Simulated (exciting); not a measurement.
# CdTe (F-43m) in exciting: notebook, part 2 of 3

exciting sodium. Earlier steps stand in the parts before.

## 3. Optical spectrum, WC+TS

The input, run_exciting.py:

```python
import subprocess
import xml.etree.ElementTree as ET
from ase.io import read
from ase.units import Bohr

atoms = read("CdTe.cif")
import spglib
from ase import Atoms
cell, positions, numbers = spglib.find_primitive((atoms.cell[:], atoms.get_scaled_positions(), atoms.numbers), symprec=1e-5)
atoms = Atoms(numbers, cell=cell, scaled_positions=positions, pbc=True)
rmt = {'Te': 2.3, 'Cd': 2.3}  # bohr
tasks = """
<groundstate do="fromscratch" ngridk="5 5 5" rgkmax="8" gmaxvr="14" lmaxapw="10" lmaxmat="10" lmaxvr="8" stype="Gaussian" swidth="0.00499791" nempty="28" ValenceRelativity="iora*" epsengy="1e-05" epspot="1e-05" maxscl="60" outputlevel="normal" vkloff="0.5 0.5 0.5">
  <libxc exchange="XC_GGA_X_WC" correlation="XC_GGA_C_PBE"/>
</groundstate>
<properties>
  <TSvdW/>
  <momentummatrix/>
  <dielmat intraband="false" wmax="0.5" wgrid="200" swidth="0.01" tevout="true">
    <epscomp>1 1</epscomp>
    <epscomp>2 2</epscomp>
    <epscomp>3 3</epscomp>
  </dielmat>
</properties>
"""

root = ET.Element("input")
ET.SubElement(root, "title").text = "CdTe"
structure = ET.SubElement(root, "structure", speciespath="./", tshift="false")
crystal = ET.SubElement(structure, "crystal", scale="1.0")
for vector in atoms.cell / Bohr:
    ET.SubElement(crystal, "basevect").text = " ".join(f"{x:.12f}" for x in vector)
symbols = atoms.get_chemical_symbols()
for element in dict.fromkeys(symbols):
    species = ET.SubElement(structure, "species", speciesfile=element + ".xml", rmt=str(rmt[element]))
    for symbol, position in zip(symbols, atoms.get_scaled_positions(wrap=False)):
        if symbol == element:
            ET.SubElement(species, "atom", coord=" ".join(f"{x:.12f}" for x in position))
root.extend(ET.fromstring("<tasks>" + tasks + "</tasks>"))
ET.indent(root)
ET.ElementTree(root).write("input.xml")
subprocess.run(["exciting_smp"], check=True)
```

The input, CdTe.cif:

```cif
data_CdTe
_cell_length_a 6.41000000
_cell_length_b 6.41000000
_cell_length_c 6.41000000
_cell_angle_alpha 90.00000000
_cell_angle_beta 90.00000000
_cell_angle_gamma 90.00000000
_space_group_name_H-M_alt 'F-43m'
_space_group_name_Hall 'F -4 2 3'
_space_group_IT_number 216
loop_
_space_group_symop_operation_xyz
'x,y,z'
'y,-x,-z'
'-x,-y,z'
'-y,x,-z'
'x,-y,-z'
'y,x,z'
'-x,y,-z'
'-y,-x,z'
'z,x,y'
'-z,y,-x'
'z,-x,-y'
'-z,-y,x'
'-z,x,-y'
'z,y,x'
'-z,-x,y'
'z,-y,-x'
'y,z,x'
'-x,-z,y'
'-y,z,-x'
'x,-z,-y'
'-y,-z,x'
'x,z,y'
'y,-z,-x'
'-x,z,-y'
'x,y+1/2,z+1/2'
'y,-x+1/2,-z+1/2'
'-x,-y+1/2,z+1/2'
'-y,x+1/2,-z+1/2'
'x,-y+1/2,-z+1/2'
'y,x+1/2,z+1/2'
'-x,y+1/2,-z+1/2'
'-y,-x+1/2,z+1/2'
'z,x+1/2,y+1/2'
'-z,y+1/2,-x+1/2'
'z,-x+1/2,-y+1/2'
'-z,-y+1/2,x+1/2'
'-z,x+1/2,-y+1/2'
'z,y+1/2,x+1/2'
'-z,-x+1/2,y+1/2'
'z,-y+1/2,-x+1/2'
'y,z+1/2,x+1/2'
'-x,-z+1/2,y+1/2'
'-y,z+1/2,-x+1/2'
'x,-z+1/2,-y+1/2'
'-y,-z+1/2,x+1/2'
'x,z+1/2,y+1/2'
'y,-z+1/2,-x+1/2'
'-x,z+1/2,-y+1/2'
'x+1/2,y,z+1/2'
'y+1/2,-x,-z+1/2'
'-x+1/2,-y,z+1/2'
'-y+1/2,x,-z+1/2'
'x+1/2,-y,-z+1/2'
'y+1/2,x,z+1/2'
'-x+1/2,y,-z+1/2'
'-y+1/2,-x,z+1/2'
'z+1/2,x,y+1/2'
'-z+1/2,y,-x+1/2'
'z+1/2,-x,-y+1/2'
'-z+1/2,-y,x+1/2'
'-z+1/2,x,-y+1/2'
'z+1/2,y,x+1/2'
'-z+1/2,-x,y+1/2'
'z+1/2,-y,-x+1/2'
'y+1/2,z,x+1/2'
'-x+1/2,-z,y+1/2'
'-y+1/2,z,-x+1/2'
'x+1/2,-z,-y+1/2'
'-y+1/2,-z,x+1/2'
'x+1/2,z,y+1/2'
'y+1/2,-z,-x+1/2'
'-x+1/2,z,-y+1/2'
'x+1/2,y+1/2,z'
'y+1/2,-x+1/2,-z'
'-x+1/2,-y+1/2,z'
'-y+1/2,x+1/2,-z'
'x+1/2,-y+1/2,-z'
'y+1/2,x+1/2,z'
'-x+1/2,y+1/2,-z'
'-y+1/2,-x+1/2,z'
'z+1/2,x+1/2,y'
'-z+1/2,y+1/2,-x'
'z+1/2,-x+1/2,-y'
'-z+1/2,-y+1/2,x'
'-z+1/2,x+1/2,-y'
'z+1/2,y+1/2,x'
'-z+1/2,-x+1/2,y'
'z+1/2,-y+1/2,-x'
'y+1/2,z+1/2,x'
'-x+1/2,-z+1/2,y'
'-y+1/2,z+1/2,-x'
'x+1/2,-z+1/2,-y'
'-y+1/2,-z+1/2,x'
'x+1/2,z+1/2,y'
'y+1/2,-z+1/2,-x'
'-x+1/2,z+1/2,-y'
loop_
_atom_site_label
_atom_site_type_symbol
_atom_site_symmetry_multiplicity
_atom_site_Wyckoff_symbol
_atom_site_fract_x
_atom_site_fract_y
_atom_site_fract_z
_atom_site_occupancy
Te1 Te 4 c 0.2500000000 0.2500000000 0.2500000000 1
Cd1 Cd 4 a 0.0000000000 0.0000000000 0.0000000000 1
```

Potentials or basis: all-electron LAPW+lo, shipped species files, valence relativity iora*.

Started as:

```console
OMP_NUM_THREADS=1 python run_exciting.py
```

Log:

```text
================================================================================
EXCITING SODIUM started
[... 10 lines left out ...]

 Lattice vectors (cartesian) :
      0.0000000000      6.0565722333      6.0565722333
      6.0565722333      0.0000000000      6.0565722333
      6.0565722333      6.0565722333      0.0000000000

 Reciprocal lattice vectors (cartesian) :
     -0.5187080303      0.5187080303      0.5187080303
      0.5187080303     -0.5187080303      0.5187080303
      0.5187080303      0.5187080303     -0.5187080303

 Unit cell volume                           :     444.3351795368
 Brillouin zone volume                      :       0.5582502239

 Species :    1 (Te)
     parameters loaded from                 :    Te.xml
     name                                   :    tellurium
     nuclear charge                         :     -52.00000000
     electronic charge                      :      52.00000000
     atomic mass                            :  232600.57070000
     muffin-tin radius                      :       2.30000000
     # of radial points in muffin-tin       :     400

     atomic positions (lattice) :
       1 :   0.25000000  0.25000000  0.25000000

 Species :    2 (Cd)
     parameters loaded from                 :    Cd.xml
     name                                   :    cadmium
     nuclear charge                         :     -48.00000000
     electronic charge                      :      48.00000000
     atomic mass                            :  204912.71750000
     muffin-tin radius                      :       2.30000000
     # of radial points in muffin-tin       :     400

     atomic positions (lattice) :
       1 :   0.00000000  0.00000000  0.00000000

 Total number of atoms per unit cell        :       2

 Spin treatment                             :    spin-unpolarised

 Number of Bravais lattice symmetries       :      48
 Number of crystal symmetries               :      24

 k-point grid                               :       5    5    5
 k-point offset :       0.500000  0.500000  0.500000
 Total number of k-points                   :      35
 k-point set is reduced with crystal symmetries

 R^MT_min * |G+k|_max (rgkmax)              :       8.00000000
 Species with R^MT_min                      :       1 (Te)
 Maximum |G+k| for APW functions            :       3.47826087
 Maximum |G| for potential and density      :      14.00000000

 G-vector grid sizes                        :      40    40    40
 Total number of G-vectors                  :   20539

 Maximum angular momentum used for
     APW functions                          :      10
     computing H and O matrix elements      :      10
     potential and density                  :       8
     inner part of muffin-tin               :       2

 Total nuclear charge                       :    -100.00000000
 Total electronic charge                    :     100.00000000
 Total core charge                          :      66.00000000
 Total valence charge                       :      34.00000000

 Number of empty states                     :      28
 Total number of valence states             :      46

 Maximum Hamiltonian size                   :     358
 Maximum number of plane-waves              :     332
 Total number of local-orbitals             :      26

 Exchange-correlation type                  :     100
     libxc; exchange: Wu & Cohen; correlation: Perdew, Burke & Ernzerhof (see libxc for references)

 Smearing scheme                            :    Gaussian
 Smearing width                             :       0.00499791

 Using multisecant Broyden potential mixing
[... 16 lines left out ...]
+ SCF iteration number :    1                                                  +
++++++++++++++++++++++++++++++++++++++++++++++++++++++++++++++++++++++++++++++++
 Total energy                               :    -12388.26760200
 _______________________________________________________________
 Fermi energy                               :         0.16287669
 Kinetic energy                             :     13056.02832570
 Coulomb energy                             :    -25114.90116186
 Exchange energy                            :      -324.01299485
 Correlation energy                         :        -5.38177099

 DOS at Fermi energy (states/Ha/cell)       :         0.00000000

 Electron charges :
     core                                   :        66.00000000
     core leakage                           :         0.00336939
     valence                                :        34.00000000
     interstitial                           :         4.92801881
     charge in muffin-tin spheres :
                  atom     1    Te          :        49.18880291
                  atom     2    Cd          :        45.88317828
     total charge in muffin-tins            :        95.07198119
     total charge                           :       100.00000000

 Estimated fundamental gap                  :         0.06370270
        valence-band maximum at   35      0.9000  0.9000  0.9000
     conduction-band minimum at    1      0.1000  0.1000  0.1000

++++++++++++++++++++++++++++++++++++++++++++++++++++++++++++++++++++++++++++++++
+ SCF iteration number :    2                                                  +
++++++++++++++++++++++++++++++++++++++++++++++++++++++++++++++++++++++++++++++++
 Total energy                               :    -12390.43148608
 _______________________________________________________________
 Fermi energy                               :         0.16232543
 Kinetic energy                             :     13054.62929325
 Coulomb energy                             :    -25115.60975574
 Exchange energy                            :      -324.06807212
 Correlation energy                         :        -5.38295146

 DOS at Fermi energy (states/Ha/cell)       :         0.00000000

 Electron charges :
     core                                   :        66.00000000
     core leakage                           :         0.00335558
     valence                                :        34.00000000
     interstitial                           :         4.92297863
     charge in muffin-tin spheres :
                  atom     1    Te          :        49.12338820
                  atom     2    Cd          :        45.95363317
     total charge in muffin-tins            :        95.07702137
     total charge                           :       100.00000000
[... 393 lines left out ...]
++++++++++++++++++++++++++++++++++++++++++++++++++++++++++++++++++++++++++++++++
+ SCF iteration number :   15                                                  +
++++++++++++++++++++++++++++++++++++++++++++++++++++++++++++++++++++++++++++++++
 Total energy                               :    -12391.48687671
 _______________________________________________________________
 Fermi energy                               :         0.15645410
 Kinetic energy                             :     13053.23428632
 Coulomb energy                             :    -25115.25962315
 Exchange energy                            :      -324.07800953
 Correlation energy                         :        -5.38353034

 DOS at Fermi energy (states/Ha/cell)       :         0.00000000

 Electron charges :
     core                                   :        66.00000000
     core leakage                           :         0.00333510
     valence                                :        34.00000000
     interstitial                           :         4.92750180
     charge in muffin-tin spheres :
                  atom     1    Te          :        49.07423314
                  atom     2    Cd          :        45.99826505
     total charge in muffin-tins            :        95.07249820
     total charge                           :       100.00000000

 Estimated fundamental gap                  :         0.05692622
        valence-band maximum at    1      0.1000  0.1000  0.1000
     conduction-band minimum at   35      0.9000  0.9000  0.9000

 RMS change in effective potential (target) :  0.540907E-10  ( 0.100000E-04)
 Absolute change in total energy   (target) :  0.514330E-06  ( 0.100000E-04)
 Charge distance                   (target) :  0.156032E-09  ( 0.100000E-04)

++++++++++++++++++++++++++++++++++++++++++++++++++++++++++++++++++++++++++++++++
| Convergency criteria checked for the last 2 iterations                       +
| Convergence targets achieved. Performing final SCF iteration                 +
++++++++++++++++++++++++++++++++++++++++++++++++++++++++++++++++++++++++++++++++
 Total energy                               :    -12391.48687670
 _______________________________________________________________
 Fermi energy                               :         0.15645410
 Kinetic energy                             :     13053.23428633
 Coulomb energy                             :    -25115.25962315
 Exchange energy                            :      -324.07800953
 Correlation energy                         :        -5.38353034

 DOS at Fermi energy (states/Ha/cell)       :         0.00000000

 Electron charges :
     core                                   :        66.00000000
     core leakage                           :         0.00333510
     valence                                :        34.00000000
     interstitial                           :         4.92750180
     charge in muffin-tin spheres :
                  atom     1    Te          :        49.07423314
                  atom     2    Cd          :        45.99826505
     total charge in muffin-tins            :        95.07249820
     total charge                           :       100.00000000

 Estimated fundamental gap                  :         0.05692622
        valence-band maximum at    1      0.1000  0.1000  0.1000
     conduction-band minimum at    1      0.1000  0.1000  0.1000

++++++++++++++++++++++++++++++++++++++++++++++++++++++++++++++++++++++++++++++++
[... 9 lines left out ...]
| EXCITING SODIUM stopped                                                      =
================================================================================
```

What came out:

```
All electrons inside the program's atomic spheres : Te 49.07; Cd 46.00 (radii Te 2.3, Cd 2.3 bohr)
Dispersion energy per atom                        : -0.290 eV
```

Dielectric function (mean over the directions given):
```tsv
energy (eV)	real part	imaginary part
0.27	9.40	0.14
0.95	10.27	0.83
1.63	9.20	3.82
2.31	11.72	4.28
3.06	7.73	7.22
3.74	8.34	8.12
4.42	4.52	12.16
5.10	-1.11	9.58
5.85	-1.25	8.03
6.53	-2.75	5.46
7.21	-2.46	3.70
7.89	-2.04	2.30
8.64	-1.32	1.64
9.32	-0.98	1.39
10.00	-0.68	1.09
10.68	-0.38	1.00
11.43	-0.35	0.91
12.11	-0.05	0.72
12.79	0.10	0.77
13.54	0.12	0.74
```

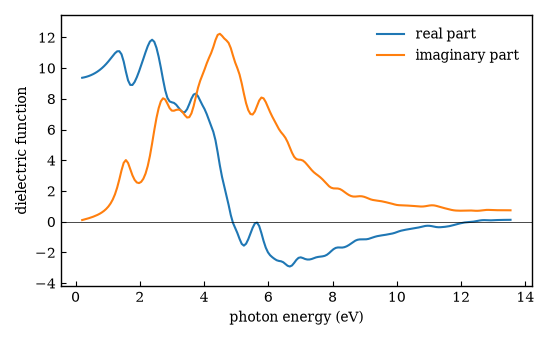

The dielectric function.

Caveat: the dispersion energy is computed afterwards and isn't part of the total energy; spectra need much finer meshes, so this one isn't converged; independent-particle spectra lack excitons. The run has no spin-orbit coupling, so splittings on Te are missing.

(Part 2 of 3 ends here.)
